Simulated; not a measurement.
**Run report: Mo, single-point calculation**

Mo (1 atom in the cell), computed with DFT, r2SCAN, plane waves, PAW, no spin polarisation.

The structure derives from an entry of the Crystallography Open Database. Figures and captions count atoms from 1; the log counts them from 0 in places.

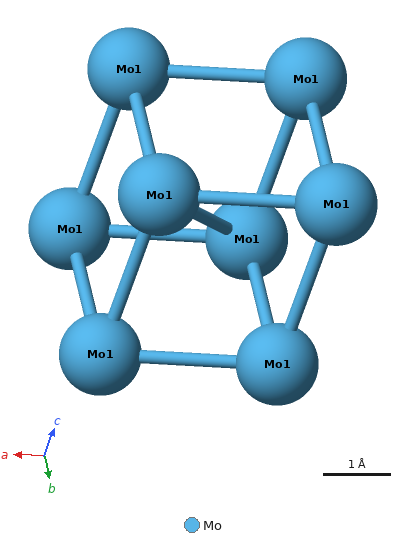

*The input geometry (ball-and-stick view of the cell of the calculation, seen at an oblique angle; atoms are numbered from 1 in the order of the input).*

Input
```yaml
crystal:
  lattice:
    - [-1.559201, 1.559201, 1.559201]
    - [1.559201, -1.559201, 1.559201]
    - [1.559201, 1.559201, -1.559201]
  atoms:
    - { symbol: Mo, position: [0.0, 0.0, 0.0] }
  symmetry: { tolerance: 0.0003 }
kpoints:
  mp_grid: { grid: [8, 8, 8], shift: [0, 0, 0] }
magnetization:
  spin_polarized: false
scf:
  occupations: { method: fermi_dirac }
  initial_density: { chi_scale: 0.1 }
hamiltonian:
  pseudopotentials: { kind: paw }
  xc: r2scan
basis:
  ecutwfc: 420
output:
  forces: true
  stress: true
  eigenvalues: true
```

Command:
```bash
dft run input.yaml --threads 1 --pin off --max-ram 2560MiB --backend cpu --events-out ev --progress --plain --runs-dir out
```

Log
```
Warning: basis.ecutwfc = 420 eV is below the records' recommended 500 eV, and the density's cutoff is lower with it unless basis.ecutrho_ratio is high enough to keep the records' density cutoff: compare with a run at a higher cutoff
Engine: dft, x86_64-unknown-linux-gnu
Pseudopotentials: kind: paw
Pseudopotential: Mo, paw, valence charge 14, recommended cutoff 500 eV (meta_gga), Mo.paw
Functional definition: r2SCAN
  parameter k0 = 0.174
  parameter k1 = 0.065
  parameter a1 = 4.9479
  exchange = r2scan_x(k0 = k0, k1 = k1, a1 = a1)
  correlation = r2scan_c
Crystal: 1 atoms, lattice volume = 15.162 Å³
Basis set: ecut = 420 eV, 321 PW (Γ), exchange–correlation on 80×80×80 points (64 copies of the dense FFT grid, shifted against one another)
Bands: 11, of which v1, the nominal top of the filled ones, is band 7 counted from 1 (6 counted from 0)
Symmetry: 48 space group operations
Space group: Im-3m (ITA 229), of the structure as read, at distance tolerance 7.4e-4 Å
k-points: 29 of 512
Non-local potential: Mo, projectors of the file, l = 0: 3, l = 1: 2, l = 2: 2, l = 3: 1
PAW form: soft (Blöchl's): semilocal exchange-correlation on the pseudo side does not see the compensation charge
PAW frozen core: Mo, regenerated for the run's functional (the file was generated under x = pbe(κ = 0.804, μ = 0.2195149727645171), c = pbe(β = 0.06672455060314922))
PAW one-centre angular grid: Mo, 590 points (default); XC on 160 Gauss nodes
Initial density: superposition of atomic densities (chi_scale 0.1, normalization cell)
Initial wavefunctions: pseudopotential atomic-orbital guess
Functional: x = r2scan, c = r2scan; τ floored in thin density (d = 2e-4 eV/Å³)
SCF iter   1: F=—  HF=-4967.985925 eV  |F-HF|=—  |Δ(HF+E_count)|=         —  Δρ=1.05e-1  dr2=1.66e0  dr2_τ=5.90e-2  ethr=3.10e-3  ⟨swp⟩=5.0  Hψ=1853  notcnv=0
preconditioner: auto → none  [metal: Δε(μ)=0.214 eV  Ē_g=9.263 eV  σ=0.100 eV  W_gap=0.49  n_scr=0 (ndim 8)  ℏωp=23.4 eV  f_vac=0.000  D(μ)=0.48/eV (n_scr^D=0)]
SCF iter   2: F=—  HF=-4967.539891 eV  |F-HF|=—  |Δ(HF+E_count)|=   4.46e-1  Δρ=3.24e-2  dr2=6.22e-2  dr2_τ=5.78e-2  ethr=3.10e-3  ⟨swp⟩=2.1  Hψ=847  notcnv=0  defer=1
SCF iter   3: F=—  HF=-4967.566311 eV  |F-HF|=—  |Δ(HF+E_count)|=   2.64e-2  Δρ=1.41e-2  dr2=9.95e-3  dr2_τ=1.20e-3  ethr=4.44e-4  ⟨swp⟩=2.0  Hψ=421  notcnv=0  defer=1
SCF iter   4: F=—  HF=-4967.571722 eV  |F-HF|=—  |Δ(HF+E_count)|=   5.41e-3  Δρ=7.46e-4  dr2=2.90e-5  dr2_τ=2.60e-6  ethr=7.11e-5  ⟨swp⟩=2.4  Hψ=525  notcnv=0  defer=1
SCF iter   5: F=—  HF=-4967.571752 eV  |F-HF|=—  |Δ(HF+E_count)|=   2.98e-5  Δρ=9.00e-5  dr2=1.18e-6  dr2_τ=2.30e-7  ethr=2.07e-7  ⟨swp⟩=2.9  Hψ=530  notcnv=0  defer=1
SCF iter   6: F=-4967.571752 eV  HF=-4967.571752 eV  |F-HF|=4.39e-9  |Δ(HF+E_count)|=   1.34e-7  Δρ=1.10e-5  dr2=1.37e-8  dr2_τ=5.34e-10  ethr=7.14e-10  ⟨swp⟩=6.2  Hψ=1658  notcnv=0
SCF 1 converged in 6 iterations: F = -4967.571752 eV  dr2 = 1.37e-8
  greatest PAW one-centre occupation: 0.997 electrons in one spin orbital (limit 2), on the Mo atom at site 0 (counted from 0), in its partial waves of l = 0
```

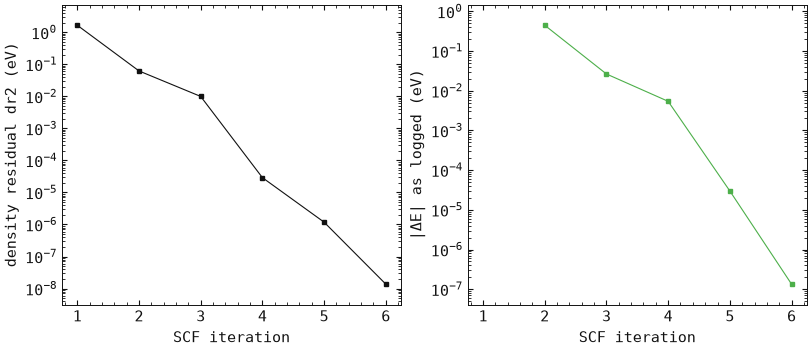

*Convergence of the self-consistent field: density residual dr2 and size of the energy change against the SCF iteration.*

The residual falls at every step.

```
SCF converged after 6 iterations
Free energy (F): -4967.571752 eV
Harris-Foulkes:  -4967.571752 eV  (|F-HF|=4.39e-9)
Internal energy: -4967.547078 eV  (E = F + TS)
E sigma→0 (E₀):  -4967.559415 eV
Entropy (-TS):   -0.024674 eV (-24.674 meV/atom)
Fermi energy:    21.722297 eV
--- Per-component energies (eV) ---
  E_band       = -57.392719
  E_kinetic    = 441.407248
  E_local      = -759.291112  (includes V_loc(G=0)·N_el)
  E_nonlocal   = 142.365021
  E_hartree    = 251.417335
  E_xc         = -179.051072
  E_vxc        = -257.088262  (∫ρ·V_xc dr)
  E_paw        = -3217.317095  (= ΣΔE_a)
  E_vpaw       = -144.650257  (= ΣTr[D̂ρ^β])
  E_aug_tail   = 0.000045  (compensation charges beyond the density's cutoff)
  E_vtau       = 17.026365  (kinetic-family band-sum trace: ∫τ·v_τ [+ j·A + Jᵃ·Aᵃ] dr)
  E_ewald      = -1646.856244
  E_core_change = -0.221204  (= ΣΔE_core)
  E_smearing   = -0.024674  (= −TS)
  E_closure    = 0.000000  (closes the sum)
  Σ components = -4967.571752   (vs F -4967.571752, Δ=0.00e0)
--- Forces (eV/Å), atoms counted from 1 ---
  atom   1  Mo    -0.00000000     0.00000000     0.00000000
  max |Σ_I F_I| component: 6.98e-32 eV/Å
--- Stress (GPa, compression-positive) ---
        9.497986      -0.000000       0.000000
        0.000000       9.497986      -0.000000
       -0.000000       0.000000       9.497986
  P = ⅓ Tr σ = 9.4980 GPa (94.980 kbar)
--- Band table (eV; the first three rows and the last of 29) ---
  k-point 0: bands = ["-41.4451", "-13.8248", "-13.8248", "-13.8248", "14.0734", "20.3302", "20.3302", "20.3302", "23.7733", "23.7733", "37.1618"]
  k-point 1: bands = ["-41.3981", "-14.0819", "-13.9033", "-13.8269", "14.7879", "19.9269", "20.2272", "21.0264", "23.2787", "23.7871", "37.6229"]
  k-point 2: bands = ["-41.2833", "-14.6775", "-14.0886", "-13.8320", "16.1759", "19.0785", "20.1244", "22.9547", "23.1495", "23.9356", "37.2704"]
  k-point 28: bands = ["-40.8900", "-14.9479", "-14.9479", "-14.9479", "15.9261", "15.9261", "26.1222", "26.1222", "26.1222", "31.5321", "31.5321"]
```

Summary

```json
{"quantity": "outcome", "value": "converged"}
{"quantity": "space group (tolerance 0.01 Å)", "value": "Im-3m (229)"}
{"quantity": "electrons treated", "value": "14"}
{"quantity": "free energy", "value": "−4967.5718 eV"}
{"quantity": "Fermi energy", "value": "21.722 eV"}
{"quantity": "pressure", "value": "9.50 GPa"}
{"quantity": "largest force (length of the vector)", "value": "under 0.001 eV/Å"}
{"quantity": "hardware", "value": "1 thread of Intel Xeon (Granite Rapids), 192 GiB of memory available, shared host"}
{"quantity": "wall time", "value": "0.59 s"}
{"quantity": "peak memory", "value": "0.33 GiB"}
```

Settings chosen away from the usual ones: scf.initial_density.chi_scale set to 0.1; hamiltonian.xc set to r2scan (from pbe). The program warns: the cutoff is below the recommended one.
